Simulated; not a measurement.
# GeH₄S₂: a few dozen steps of dynamics

Aim: follow GeH₄S₂ for 20 steps with a Langevin thermostat (1500 K) and see how far bonds stretch and how energy moves between motion and potential.

The runs use an electronic-structure code, Gaussian basis; r2SCAN/6-31G*.

## Step 1: Structure used throughout

The geometry comes from an earlier relaxation with PBE0-D4 in a triple-zeta def2 set; it is a stationary point, not always the lowest conformer.

SMILES `[SH][GeH2][SH]`, 7 atoms, charge 0, spin multiplicity 1.

Atoms are counted from 1 here; the program's logs count them from 0.

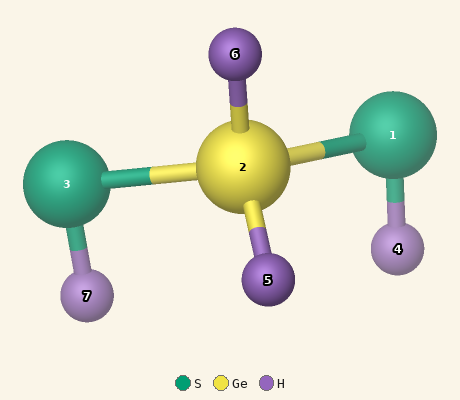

The structure; sulfur teal, germanium yellow, hydrogen purple; atoms are numbered from 1 in the order of the file.

## Step 2: The run

in.yaml

```yaml
crystal:
  periodic: [false, false, false]
  atoms:
    - {symbol: S, position_ang: [-1.995182, -0.110722, -0.168250]}
    - {symbol: Ge, position_ang: [0.072858, 0.572529, 0.270589]}
    - {symbol: S, position_ang: [1.429754, -1.038592, 0.977307]}
    - {symbol: H, position_ang: [-1.662285, -0.690901, -1.332645]}
    - {symbol: H, position_ang: [0.669243, 1.215685, -0.989241]}
    - {symbol: H, position_ang: [-0.055231, 1.549458, 1.442323]}
    - {symbol: H, position_ang: [1.602042, -1.565459, -0.245785]}
basis:
  gaussian: {orbitals: "6-31G*"}
hamiltonian: {xc: {name: r2SCAN}}
md: {timestep: 2 fs, n_steps: 20, ensemble: nvt_langevin, temperature: 1500, initial_velocities: maxwell_boltzmann, friction: 0.01, seed: 535}
```

Run with:

```
$ dft run in.yaml --threads 4 --pin off --events-out ev --progress --plain --max-ram 10444MiB
```

Standard output, cut to the lines that bear on the results:

```text
Functional definition: r2SCAN
  name "r2SCAN"
  cite "Furness, Kaplan, Ning, Perdew & Sun, J. Phys. Chem. Lett. 11, 8208 (2020) doi:10.1021/acs.jpclett.0c02405"
  cite "Furness, Kaplan, Ning, Perdew & Sun, J. Phys. Chem. Lett. 11, 9248 (2020) doi:10.1021/acs.jpclett.0c03077"
  parent r2scan
[...]
967 factors; their error is unknown
[...]
mean field -78244.75705073 eV, -2875.4417854132 hartree, gradient 4.7e-5 eV, S^2 0.000000; 0 other end points of the search recorded, 0 dependent functions left out
[...]
reference -78244.75706093 eV, -2875.4417857878 hartree; 34, 34 occupied and 47, 47 virtual orbitals, 967 factors
md step     0: t =     0.00 fs  T =  1285.7 K  F+E_penalty+E_count = -78244.75705073 eV  E_kin = 1.163340 eV  (25 SCF iters)
[...]
md step     5: t =    10.00 fs  T =   923.2 K  F+E_penalty+E_count = -78244.03589125 eV  E_kin = 0.835334 eV  (28 SCF iters)
[...]
md step    10: t =    20.00 fs  T =   956.1 K  F+E_penalty+E_count = -78243.98059017 eV  E_kin = 0.865097 eV  (29 SCF iters)
[...]
md step    15: t =    30.00 fs  T =  1025.4 K  F+E_penalty+E_count = -78244.08539576 eV  E_kin = 0.927801 eV  (29 SCF iters)
[...]
md step    19: t =    38.00 fs  T =  1040.4 K  F+E_penalty+E_count = -78244.20799885 eV  E_kin = 0.941418 eV  (28 SCF iters)
[...]
md step    20: t =    40.00 fs  T =   837.6 K  F+E_penalty+E_count = -78243.90492620 eV  E_kin = 0.757913 eV  (26 SCF iters)
Total energy: -78243.90493645 eV, -2875.4104707911 hartree
Atom 0 at    -1.870564    -0.200167    -0.287483 Å, force    -0.019069     0.537302    -1.975648 eV/Å
Atom 1 at     0.124228     0.772990     0.269341 Å, force     1.289478    -2.744285    -2.830672 eV/Å
Atom 2 at     1.167696    -1.259096     0.875580 Å, force     0.437135     1.641885     0.353939 eV/Å
Atom 3 at    -1.855724    -0.260300    -1.743888 Å, force     0.277665     0.307808     2.091301 eV/Å
Atom 4 at     1.037736     1.655888    -0.740255 Å, force    -0.887334    -0.803081     0.258146 eV/Å
Atom 5 at     0.048224     1.562042     1.424041 Å, force    -0.560909     1.604005     2.658451 eV/Å
Atom 6 at     0.354862    -1.897101     0.063547 Å, force    -0.536966    -0.543635    -0.555516 eV/Å
Dipole moment:    -0.099535     0.344522    -0.362039 e Å
```

Wall time 31 s (4 threads of Arm Neoverse V2, shared host).

## Step 3: The trajectory

Step by step, with energies from the first frame:

| time (fs) | T (K) | potential (meV) | Ge2–H6 (Å) |
| --- | --- | --- | --- |
| 0.0 | 1286 | 0.0 | 1.531 |
| 2.0 | 1054 | 339.1 | 1.657 |
| 4.0 | 647 | 593.6 | 1.720 |
| 6.0 | 942 | 366.1 | 1.690 |
| 8.0 | 1150 | 296.5 | 1.583 |
| 10.0 | 923 | 721.2 | 1.434 |
| 12.0 | 828 | 772.7 | 1.351 |
| 14.0 | 900 | 536.9 | 1.448 |
| 16.0 | 1015 | 590.0 | 1.619 |
| 18.0 | 964 | 826.6 | 1.748 |
| 20.0 | 956 | 776.5 | 1.781 |
| 22.0 | 1185 | 679.6 | 1.704 |
| 24.0 | 1244 | 495.7 | 1.538 |
| 26.0 | 840 | 849.4 | 1.370 |
| 28.0 | 840 | 995.6 | 1.371 |
| 30.0 | 1025 | 671.7 | 1.527 |
| 32.0 | 971 | 755.0 | 1.679 |
| 34.0 | 581 | 1125.3 | 1.737 |
| 36.0 | 772 | 864.7 | 1.683 |
| 38.0 | 1040 | 549.1 | 1.552 |
| 40.0 | 838 | 852.1 | 1.401 |

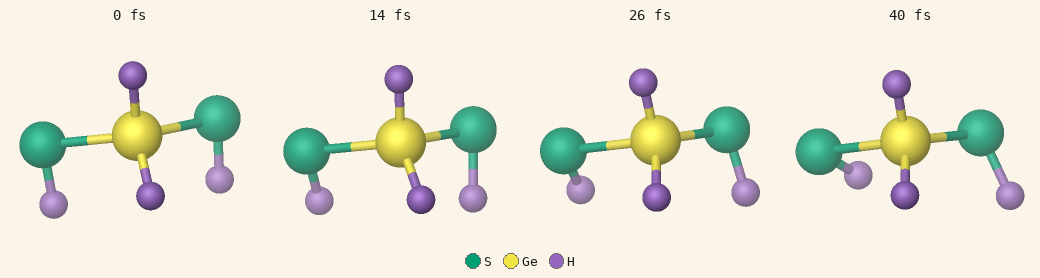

Four frames; sticks are those of the first frame.

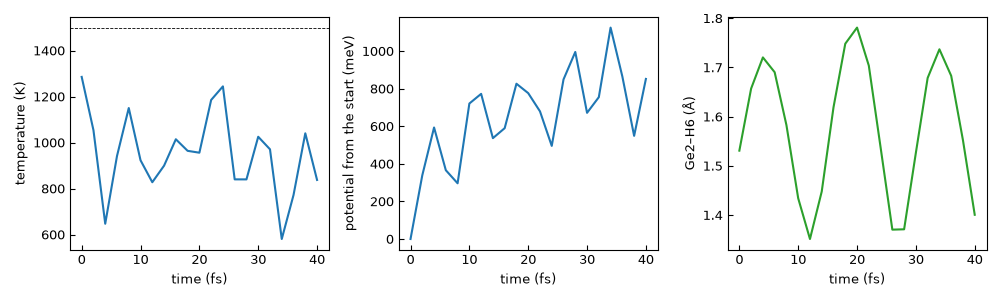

Temperature (the set value dashed), potential energy and the bond that swings most.

Positions (Å) and forces (eV/Å) at 40.0 fs:

```xyz
7

S    -1.871   -0.200   -0.287   -0.019    0.537   -1.976
Ge    0.124    0.773    0.269    1.289   -2.744   -2.831
S     1.168   -1.259    0.876    0.437    1.642    0.354
H    -1.856   -0.260   -1.744    0.278    0.308    2.091
H     1.038    1.656   -0.740   -0.887   -0.803    0.258
H     0.048    1.562    1.424   -0.561    1.604    2.658
H     0.355   -1.897    0.064   -0.537   -0.544   -0.556
```

## Step 4: What came out

| quantity | value |
| --- | --- |
| length | 20 steps of 2.0 fs |
| temperature, first and last frame | 1286, 838 K |
| temperature, second half | mean 936 K, from 581 to 1244 K |
| swing of the potential | 1125 meV |
| range of Ge2–H6 | 1.351 to 1.781 Å |

What this shows: The temperature starts at 1286 K and ranges from 581 to 1286 K; in so small a system it swings widely. The first value differs from the one set because the log counts other degrees of freedom than the draw of velocities did. Ge2–H6 swings most, by 0.43 Å; no bond breaks. A run of 40 fs gives no averages.
